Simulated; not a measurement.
# Single-point calculation, with input and output: AlCu3

AlCu3 (Fm-3m, 4 atoms in the cell), computed with DFT, PBEsol, plane waves, PAW, no spin polarisation.

The structure derives from a Materials Project entry.

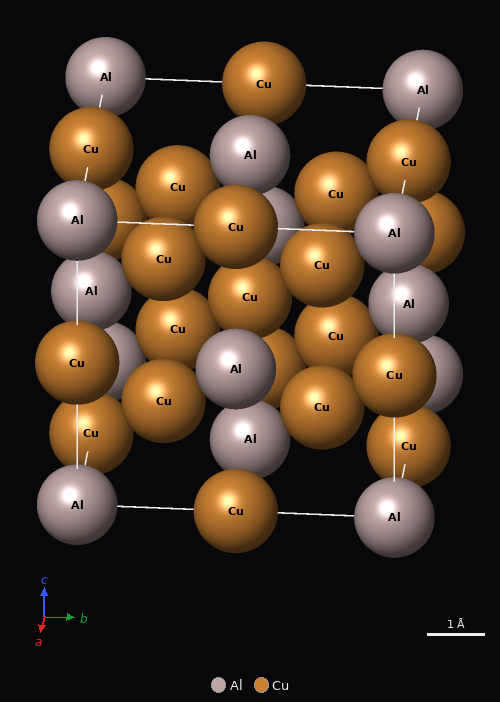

Figure 1. The structure as given in the input (spheres-only view of the cell 4 times as large as that of the calculation, set on its symmetry axes, seen at an oblique angle).

**Input**
```yaml
crystal:
  lattice:
    - [0.0, 2.8171887807, 2.8171887807]
    - [2.8171887807, 0.0, 2.8171887807]
    - [2.8171887807, 2.8171887807, 0.0]
  atoms:
    - { symbol: Al, position: [0.0, 0.0, 0.0] }
    - { symbol: Cu, position: [0.5, 0.5, 0.5] }
    - { symbol: Cu, position: [0.25, 0.25, 0.25] }
    - { symbol: Cu, position: [0.75, 0.75, 0.75] }
kpoints:
  mp_grid: { grid: [12, 12, 12] }
hamiltonian:
  xc: pbesol
scf:
  occupations: { method: gaussian, width: 0.1 }
output:
  forces: true
  eigenvalues: true
  stress: true
```

Machine: 1 thread of Arm Neoverse V2, 112 GiB of memory available, shared host.

Command:
```bash
dft run input.yaml --threads 1 --pin off --max-ram 2560MiB --backend cpu --events-out ev --progress --plain --runs-dir out
```

**The program's output**
```
Engine: dft, aarch64-unknown-linux-gnu
Pseudopotentials: kind: paw
Pseudopotential: Al, paw, valence charge 3, recommended cutoff 420 eV (normal), Al.paw
Pseudopotential: Cu, paw, valence charge 19, recommended cutoff 420 eV (normal), Cu.paw
Functional definition: PBEsol
  exchange = pbesol_x
  correlation = pbesol_c
Crystal: 4 atoms, lattice volume = 44.718 Å³
Basis set: ecut = 420 eV, 893 PW (Γ), exchange–correlation on 54×54×54 points (8 copies of the dense FFT grid, shifted against one another)
Bands: 36, of which v1, the nominal top of the filled ones, is band 30 counted from 1 (29 counted from 0)
Symmetry: 48 space group operations
Space group: Fm-3m (ITA 225), of the structure as read, at distance tolerance 3.5e-5 Å
k-points: 72 of 1728
Non-local potential: Al, projectors of the file, l = 0: 2, l = 1: 2, l = 2: 1
Non-local potential: Cu, projectors of the file, l = 0: 3, l = 1: 2, l = 2: 3, l = 3: 1
PAW form: soft (Blöchl's): semilocal exchange-correlation on the pseudo side does not see the compensation charge
PAW frozen core: Al, regenerated for the run's functional, and the local potential with it (the file was generated under x = pbe(κ = 0.804, μ = 0.2195149727645171), c = pbe(β = 0.06672455060314922))
PAW frozen core: Cu, regenerated for the run's functional, and the local potential with it (the file was generated under x = pbe(κ = 0.804, μ = 0.2195149727645171), c = pbe(β = 0.06672455060314922))
PAW one-centre angular grid: Al, 110 points (default); XC on 64 Gauss nodes
PAW one-centre angular grid: Cu, 590 points (default); XC on 64 Gauss nodes
Initial density: superposition of atomic densities (neutral atoms: chi_scale 0, normalization atom), corrected by the library's trained network
Initial wavefunctions: pseudopotential atomic-orbital guess
Functional: x = pbesol(κ = 0.804, μ = 0.12345679012345678), c = pbesol(β = 0.046)
SCF iter   1: F=—  HF=-20291.475676 eV  |F-HF|=—  |Δ(HF+E_count)|=         —  Δρ=1.39e-2  dr2=4.22e-2  ethr=1.77e-3  ⟨swp⟩=5.3  Hψ=8974  notcnv=0  defer=6
preconditioner: auto → Kerker (q_TF=auto, 2.865 Å⁻¹)  [metal: Δε(μ)=0.057 eV  Ē_g=9.416 eV  σ=0.100 eV  W_gap=0.31  n_scr=14 (ndim 8)  ℏωp=33.3 eV  f_vac=0.002  D(μ)=1.08/eV (n_scr^D=8)]
SCF iter   2: F=—  HF=-20291.465742 eV  |F-HF|=—  |Δ(HF+E_count)|=   9.93e-3  Δρ=9.91e-4  dr2=3.18e-4  ethr=7.03e-5  ⟨swp⟩=2.0  Hψ=4667  notcnv=0  defer=89
SCF iter   3: F=—  HF=-20291.465261 eV  |F-HF|=—  |Δ(HF+E_count)|=   4.82e-4  Δρ=1.47e-3  dr2=5.36e-4  ethr=5.31e-7  ⟨swp⟩=2.0  Hψ=4576  notcnv=0  defer=89
SCF iter   4: F=—  HF=-20291.465075 eV  |F-HF|=—  |Δ(HF+E_count)|=   1.86e-4  Δρ=3.54e-4  dr2=3.79e-5  ethr=5.31e-7  ⟨swp⟩=2.0  Hψ=3468  notcnv=0  defer=89
SCF iter   5: F=—  HF=-20291.465055 eV  |F-HF|=—  |Δ(HF+E_count)|=   1.98e-5  Δρ=2.13e-4  dr2=2.06e-5  ethr=6.32e-8  ⟨swp⟩=2.0  Hψ=4129  notcnv=0  defer=89
SCF iter   6: F=—  HF=-20291.465050 eV  |F-HF|=—  |Δ(HF+E_count)|=   5.04e-6  Δρ=5.30e-5  dr2=2.00e-6  ethr=3.43e-8  ⟨swp⟩=2.4  Hψ=3525  notcnv=0  defer=89
SCF iter   7: F=—  HF=-20291.465050 eV  |F-HF|=—  |Δ(HF+E_count)|=   3.10e-7  Δρ=1.29e-5  dr2=1.56e-7  ethr=3.34e-9  ⟨swp⟩=2.0  Hψ=3728  notcnv=0  defer=89
SCF iter   8: F=-20291.465050 eV  HF=-20291.465050 eV  |F-HF|=2.89e-9  |Δ(HF+E_count)|=   5.49e-8  Δρ=2.94e-6  dr2=4.21e-9  ethr=1.67e-10  ⟨swp⟩=7.2  Hψ=10370  notcnv=0
SCF 1 converged in 8 iterations: F = -20291.465050 eV  dr2 = 4.21e-9
  greatest PAW one-centre occupation: 1.000 electrons in one spin orbital (limit 2), on the Cu atom at site 1 (counted from 0), in its partial waves of l = 0
```

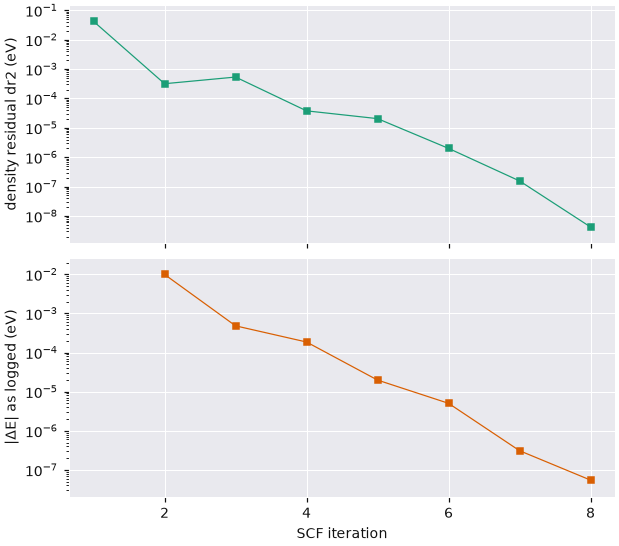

Figure 2. Convergence of the self-consistent field: density residual dr2 and size of the energy change against the SCF iteration. The residual falls almost steadily, with no more than small rises.

```
SCF converged after 8 iterations
Free energy (F): -20291.465050 eV
Harris-Foulkes:  -20291.465050 eV  (|F-HF|=2.89e-9)
Internal energy: -20291.459853 eV  (E = F + TS)
E sigma→0 (E₀):  -20291.462451 eV
Entropy (-TS):   -0.005197 eV (-1.299 meV/atom)
Fermi energy:    16.766068 eV
--- Per-component energies (eV) ---
  E_band       = -1082.242290
  E_kinetic    = 930.955398
  E_local      = -13506.280891  (includes V_loc(G=0)·N_el)
  E_nonlocal   = 1179.947637
  E_hartree    = 6019.016682
  E_xc         = -311.642083
  E_vxc        = -382.143104  (∫ρ·V_xc dr)
  E_paw        = -5328.877411  (= ΣΔE_a)
  E_vpaw       = -1342.754891  (= ΣTr[D̂ρ^β])
  E_aug_tail   = 0.000876  (compensation charges beyond the density's cutoff)
  E_ewald      = -9275.217806
  E_core_change = 0.637746  (= ΣΔE_core)
  E_smearing   = -0.005197  (= −TS)
  E_closure    = 0.000000  (closes the sum)
  Σ components = -20291.465050   (vs F -20291.465050, Δ=0.00e0)
--- Forces (eV/Å), atoms counted from 1 ---
  atom   1  Al    -0.00000000    -0.00000000    -0.00000000
  atom   2  Cu     0.00000000    -0.00000000    -0.00000000
  atom   3  Cu     0.00000000     0.00000000     0.00000000
  atom   4  Cu     0.00000000     0.00000000    -0.00000000
  max |Σ_I F_I| component: 1.39e-17 eV/Å
--- Stress (GPa, compression-positive) ---
       12.473320      -0.000000       0.000000
       -0.000000      12.473320       0.000000
       -0.000000       0.000000      12.473320
  P = ⅓ Tr σ = 12.4733 GPa (124.733 kbar)
--- Band table (eV; the first three rows and the last of 72) ---
  k-point 0: bands = ["-96.3337", "-96.3299", "-96.0023", "-53.8605", "-53.8605", "-53.8605", "-53.8497", "-53.8497", "-53.8497", "-53.5214", "-53.5214", "-53.5214", "5.5093", "11.6317", "11.6317", "11.7614", "11.7614", "11.7614", "12.6656", "12.6656", "12.6656", "13.8319", "13.8319", "13.8319", "14.0545", "14.0545", "14.1672", "14.1672", "20.6003", "20.6003", "20.6003", "21.2076", "21.2076", "21.2076", "22.5298", "23.8326"]
  k-point 1: bands = ["-96.3336", "-96.3300", "-96.0023", "-53.8609", "-53.8604", "-53.8604", "-53.8499", "-53.8499", "-53.8493", "-53.5216", "-53.5213", "-53.5213", "5.6113", "11.6093", "11.6093", "11.7199", "11.8309", "11.8309", "12.6565", "12.6565", "12.6688", "13.7499", "13.7698", "13.7698", "14.0885", "14.0885", "14.1590", "14.1590", "19.2604", "20.2403", "20.2403", "21.5145", "21.6238", "21.6238", "23.0048", "23.5292"]
  k-point 2: bands = ["-96.3334", "-96.3302", "-96.0023", "-53.8614", "-53.8602", "-53.8602", "-53.8504", "-53.8504", "-53.8485", "-53.5219", "-53.5211", "-53.5211", "5.9146", "11.5980", "11.6039", "11.6039", "11.9692", "11.9692", "12.6291", "12.6333", "12.6333", "13.5503", "13.6352", "13.6352", "14.1170", "14.1170", "14.1607", "14.1607", "17.6400", "19.8140", "19.8140", "21.3365", "21.8362", "21.8362", "23.1900", "23.4171"]
  k-point 71: bands = ["-96.3316", "-96.3316", "-96.0027", "-53.8699", "-53.8628", "-53.8568", "-53.8568", "-53.8435", "-53.8434", "-53.5221", "-53.5221", "-53.5186", "9.7785", "10.5764", "10.5764", "11.1136", "12.4941", "12.5366", "12.5715", "12.5715", "12.8716", "12.8716", "13.3492", "13.4887", "14.0944", "14.0944", "14.2761", "14.2798", "14.4835", "14.7133", "14.7133", "22.6340", "22.6340", "22.7725", "22.8957", "28.3520"]
```

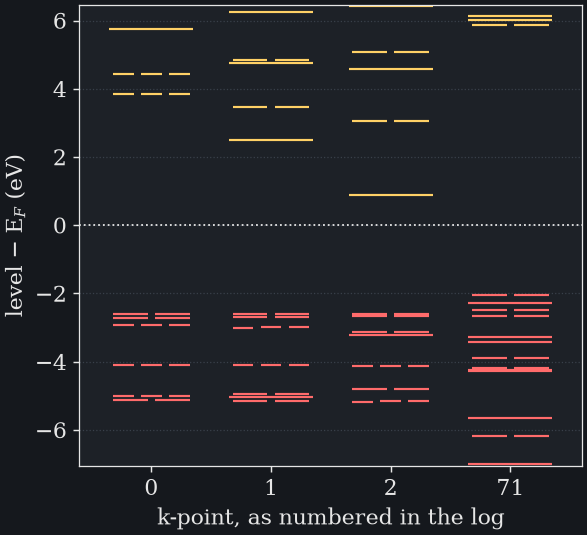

Figure 3. Kohn–Sham levels near the Fermi level (dotted) at the few k-points that the log prints; levels within 0.02 eV of each other stand side by side. The system is metallic on the full mesh.

**Summary**

```json
{"quantity": "outcome", "value": "converged"}
{"quantity": "space group (tolerance 0.01 Å)", "value": "Fm-3m (225)"}
{"quantity": "electrons treated", "value": "60"}
{"quantity": "free energy", "value": "−20291.4650 eV"}
{"quantity": "Fermi energy", "value": "16.766 eV"}
{"quantity": "gap on the k-point mesh", "value": "none (metallic)"}
{"quantity": "pressure", "value": "12.47 GPa"}
{"quantity": "largest force (length of the vector)", "value": "under 0.001 eV/Å"}
{"quantity": "wall time", "value": "6.3 s"}
{"quantity": "peak memory", "value": "0.36 GiB"}
```

Settings chosen away from the usual ones: hamiltonian.xc set to pbesol (from pbe); basis.ecutwfc removed. The cell is under a pressure of 12.5 GPa at this level, so it is not at its equilibrium volume.
